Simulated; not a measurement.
# The vacancy V_B in BP (F-43m) at charge −3, part 2 of 2

Aim: the structure, spin and electronic states of V_B in BP (F-43m) with charge −3. The model is a cell of 36 host atoms with 1 B taken out.

Plane-wave PAW DFT, r2SCAN; relaxation and single points of a defect supercell at fixed charge in a uniform background.

So far: Starting point; Geometry, r2SCAN.

## Step 3: Single point

Level of this step: plane-wave PAW DFT, r2SCAN; single point of a charged defect supercell on the structure relaxed with r2SCAN; PAW set soft_1.

The relaxed structure is kept and the sampling changed to a 2×2×2 shifted mesh. This run also reports how far each state near the gap is spread.

The sampling is now a 2×2×2 shifted mesh.

Input file qm3.point/input.yaml:

```yaml
crystal:
  checkpoint: "../qm3.relax.run"
  host: checkpoint
total_charge: -3
basis:
  ecutwfc: 500
  xc_grid: 2
hamiltonian:
  xc: r2scan
  pseudopotentials: { kind: paw, paw: { folder: soft_1 } }
kpoints:
  mp_grid: { grid: [2, 2, 2], shift: [0.5, 0.5, 0.5] }
scf:
  occupations: { method: fermi_dirac, width: 0.01 }
  max_iter: 80
output:
  forces: true
  eigenvalues: true
  charged_corrections:
    epsilon: 9.31
    static_epsilon: 9.42
    defect_position: [0.5, 0.333333, 0.666667]
  eigenstates: { localisation: true }
  populations: true
checkpoint:
  read: "../qm3.relax.run"
  write: "../qm3.point.run"
  compress: false
  write_wavefunctions: false
  write_every: 100000
```

Command:

```bash
> dft run input.yaml --threads 4 --pin off --max-ram 7536MiB --backend cpu --events-out ev --progress --plain --runs-dir out
```

Numbers of over 12 decimals in the logs are rounded to 6 here.

Output:

```text
[...]
crystal.checkpoint: the structure is that of <dir>, a `relax` run, at its step 5: its result, under r2scan at a charge of -3 e; 35 atoms read, 0 with a starting moment; crystal.structure_sha256 for this input is
[...]
Crystal: 35 atoms, lattice volume = 420.086 Å³
Basis set: ecut = 500 eV, 10687 PW (Γ), exchange–correlation on 96×144×144 points (8 copies of the dense FFT grid, shifted against one another)
Bands: 107, of which v1, the nominal top of the filled ones, is band 72 counted from 1 (71 counted from 0)
Symmetry: 1 space group operations
[...]
k-points: 4 of 8 (time reversal used)
[...]
Stability of the state it starts from, as read at its close in the unpolarized treatment: not read negative (Ritz values of 1 − χ₀K, real part plus size of imaginary part, from 0.99 to 1.2, by its mixing steps under no symmetry)
[...]
SCF iter   6: F=-16311.095097 eV  HF=-16311.095097 eV  |F-HF|=2.70e-8  |Δ(HF+E_count)|=   1.21e-7  Δρ=4.42e-6  dr2=7.03e-8  dr2_τ=1.58e-9  ethr=6.94e-11  ⟨swp⟩=9.8  Hψ=2101  notcnv=0
SCF 1 converged in 6 iterations: F = -16311.095097 eV  dr2 = 7.03e-8
[...]
SCF converged after 6 iterations
Free energy (F): -16311.095097 eV
[...]
Internal energy: -16311.095097 eV  (E = F + TS)
E sigma→0 (E₀):  -16311.095097 eV
Fermi energy:    10.363100 eV
[...]
--- Forces (eV/Å), atoms counted from 1 ---
  atom   1  B     -0.36850970     0.03430223     0.00654893
  atom   2  P      0.32363693    -0.04298410     0.03447900
  [... 1 atom left out ...]
  atom   4  P      0.52480452    -0.05066181    -0.05721529
  atom   5  B     -0.25720708     0.02077280     0.10981524
  atom   6  P      0.30331959    -0.39012071     0.13801392
  [... 2 atoms left out ...]
  atom   9  B     -0.26485956     0.10692083     0.02077255
  atom  10  P      0.28830929     0.13476299    -0.38732613
  atom  11  B     -0.37716589    -0.04315665    -0.04140774
  [... 10 atoms left out ...]
  atom  22  P      0.10392228     0.17180132     0.17052016
  atom  23  B     -0.44538952     0.03531151     0.00894786
  [... 1 atom left out ...]
  atom  25  B     -0.39005299     0.06779214    -0.06416485
  [... 1 atom left out ...]
  atom  27  B     -0.44742148     0.01436022     0.03335410
  [... 8 atoms left out ...]
  max |Σ_I F_I| component: 2.86e-3 eV/Å
--- Charged-cell corrections in eV (Makov–Payne, q = -3.000 e, ε = 9.310 of the electrons, 9.420 with the ions) ---
[...]
E_corr1          = +2.606131  (monopole, q²α_M/2εL)
  F Makov-Payne    = n/a  (the rows are of the electrons' constant alone; dft place-levels tells what screens the charge)
[...]
--- Band table (eV) ---
[...]
[... further k-points left out ...]
--- Löwdin populations: 35 sites ---
  site symbol       q [e]
     0      B      3.6713
     1      P      4.3636
  [... 1 atom left out ...]
     3      P      4.7617
     4      B      3.6653
     5      P      4.7706
  [... 2 atoms left out ...]
     8      B      3.6654
     9      P      4.7707
    10      B      3.6689
  [... 10 atoms left out ...]
    21      P      4.7772
    22      B      3.6859
  [... 1 atom left out ...]
    24      B      3.6902
  [... 1 atom left out ...]
    26      B      3.6863
  [... 8 atoms left out ...]
  spilling = 0.009220 (of n_electrons = 144.000000)
```

The job ended after 5.3 s (4 threads of AMD EPYC 9B45 (Zen 5), shared host; peak memory 1.5 GiB; 19 s of CPU time).

Under r2SCAN at a 2×2×2 shifted mesh the largest force component on this structure is 0.52 eV/Å, so it isn't at rest in these settings.

From eigenstates.tsv, first k-point; energies on the run's zero. The participation number counts the atoms that a state is spread over, of 35; bands count from 0.

```tsv
spin	band	energy (eV)	occupation	participation	largest share on	share
both	66	7.460	2.00	29.5	B13	0.05
both	67	7.808	2.00	29.2	P12	0.05
both	68	8.147	2.00	28.2	B1	0.06
both	69	9.459	2.00	9.0	P4	0.27
both	70	9.645	2.00	6.8	P22	0.32
both	71	9.959	2.00	8.6	P6	0.22
both	72	11.067	0.00	30.7	P29	0.05
both	73	11.328	0.00	30.1	P31	0.06
both	74	11.546	0.00	29.2	P26	0.05
both	75	11.582	0.00	27.9	P31	0.07
both	76	12.002	0.00	31.5	P24	0.04
```

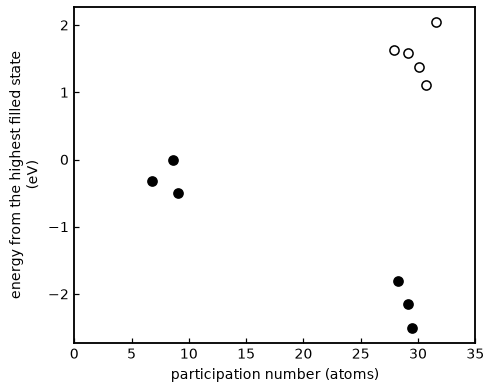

States next to the filling edge at the first k-point: energy against spread. Filled marks are occupied, open marks empty.

Under r2SCAN at the first k-point of a 2×2×2 shifted mesh, the highest filled state is spread over 9 of 35 atoms, and the lowest empty one, 1.11 eV above it, is spread over 31 of 35 atoms.

Valence electrons by atom (Löwdin), nearest atoms first, with the excess over far atoms of the same element, which can also hold differences between inequivalent host sites (the log counts sites from 0):

```tsv
atom	distance from the centre (Å)	electrons	excess
P22	1.84	4.777	0.415
P4	1.86	4.762	0.400
P6	1.91	4.771	0.408
P10	1.92	4.771	0.409
B23	3.16	3.686	0.011
B27	3.16	3.686	0.011
B5	3.18	3.665	-0.010
B9	3.18	3.665	-0.010
```

From the caveats of place-levels on the r2SCAN run of this state at a 2×2×2 shifted mesh, each cut to its opening words:

- charge −3: it parts from the run at its places by a charge that spreads by about 1 Å along one vector (0.9 Å or more is wide), by its potential at epsilon 9.31, taken for [...]
- charge −3: a band-filling correction moves a carrier to the host's band edge, which changes its energy by -0.758 eV
- charge −3: its sublattices stand up to 0.0019 Å off the host's, which by the two runs' forces adds about +0.01 eV to its energy against the host's, and moves the band [...]

## Step 4: Results

| Property | Result |
| --- | --- |
| charge | −3 |
| total moment | none, the run has no spin polarisation |
| energy gained in the first finished relaxation of this state as set up | 1.45 eV, from the randomly displaced start |
| largest displacement from the ideal sites | 0.11 Å |
| atoms nearest to the centre | P 1.84, P 1.86, P 1.91, P 1.92, B 3.16, B 3.16, B 3.18, B 3.18, B 3.20, B 3.21, B 3.21, B 3.22, B 3.22, B 3.22 Å |
| highest filled state at the first k-point | spread over 9 of 35 atoms |
| lowest empty state at the first k-point | 1.11 eV above it, spread over 31 of 35 atoms |

**Reading.** At charge −3 the cell relaxes by 1.45 eV from its start (a figure that depends in part on that start) in its first finished relaxation; after the last one (r2SCAN) atoms stand up to 0.11 Å from the ideal sites; at the first k-point the highest filled state is spread over 9 of 35 atoms and the lowest empty one lies 1.11 eV above it. place-levels (r2SCAN) holds charge −3 at 0 μB, and puts (−2/−3) at 1.25 eV (with band filling) (no change of the lowest state) above the valence top, with a gap of 1.24 eV. The energy fell by 1.449 eV from the randomly displaced start; against the sites as typed, P22 ends farthest off, by 0.11 Å, once the mean shift is taken out. Against a neutral run at the same places, place-levels reads the difference in charge as wide (1.00 Å where it is widest against the cell, wide from 0.91 Å); the carrier so read can be that of either run. Under r2SCAN at a 2×2×2 shifted mesh, the place-levels run that reads this state adds a band-filling term of -0.76 eV, which it does where it finds carriers beyond a band edge of the host. What this leaves open: the images are only 6.4 Å apart; r2SCAN makes the gap too small and tends to spread out bound carriers; force components of up to 0.52 eV/Å remain in a run at the final settings.

[Logs are printed without paths, hosts, clocks, repeated set-up lines and the standing remarks that a program may print on its own settings, such as how far it seeks lower states.]

[Hosts, paths, dates, database ids (printed as entryN), source tags and the programs' standing remarks are cut or masked in the printed files.]

[A defect's name tells the site on which it was built; relaxed atoms can leave that site.]

[For some hosts the program warned that the k-mesh of the response run may be too coarse for force constants and the static dielectric constant; such warnings are not shown here.]
